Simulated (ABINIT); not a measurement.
# The band structure of LiBH₄

LiBH₄ (space group F4̄3m, No. 216); a = 5.711 Å. These bands were calculated in ABINIT with the PBEsol functional (a plane-wave cutoff of 925 eV). Dots are the computed points. Zero is the top of the valence band.

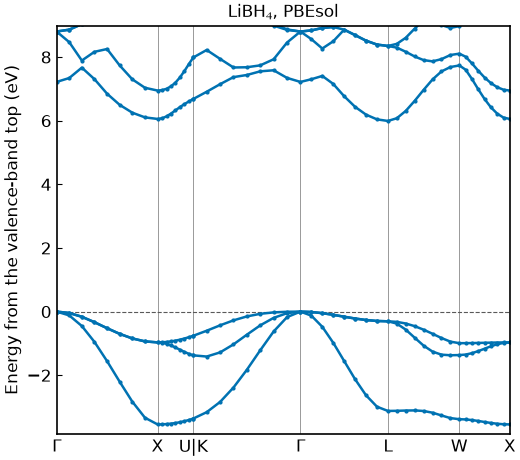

On the lines shown, the highest filled state is at Γ, the lowest empty one at L. That makes an indirect gap of 5.99 eV. Vertical transitions start at 6.30 eV, at L. The uppermost set of filled bands, three in number, spans 3.5 eV on these lines. Gaps from PBEsol tend to fall short of measured ones, often by a third or more. Whether LiBH₄ takes this structure at room conditions isn't tested here.

| point | highest filled (eV) | lowest empty (eV) | difference (eV) |
| --- | --- | --- | --- |
| Γ | 0.00 | 7.22 | 7.22 |
| X | −0.97 | 6.06 | 7.02 |
| U | −0.76 | 6.68 | 7.44 |
| K | −0.76 | 6.68 | 7.44 |
| L | −0.30 | 5.99 | 6.30 |
| W | −0.99 | 7.74 | 8.73 |

Wall times in the study that this comes from, which may hold more runs than are used here (ABINIT, PBEsol, LiBH4, 6 atoms, cutoff 34 Ha), all on 4 MPI ranks of Intel Xeon 6975P-C (Granite Rapids), shared host:

| run | k-mesh | wall time |
| --- | --- | --- |
| SCF | 6×6×6 | 8.5 s |
| bands | – | 8.1 s |

Each time is that of one step. Some steps read the files of earlier runs, which need not all be listed here.
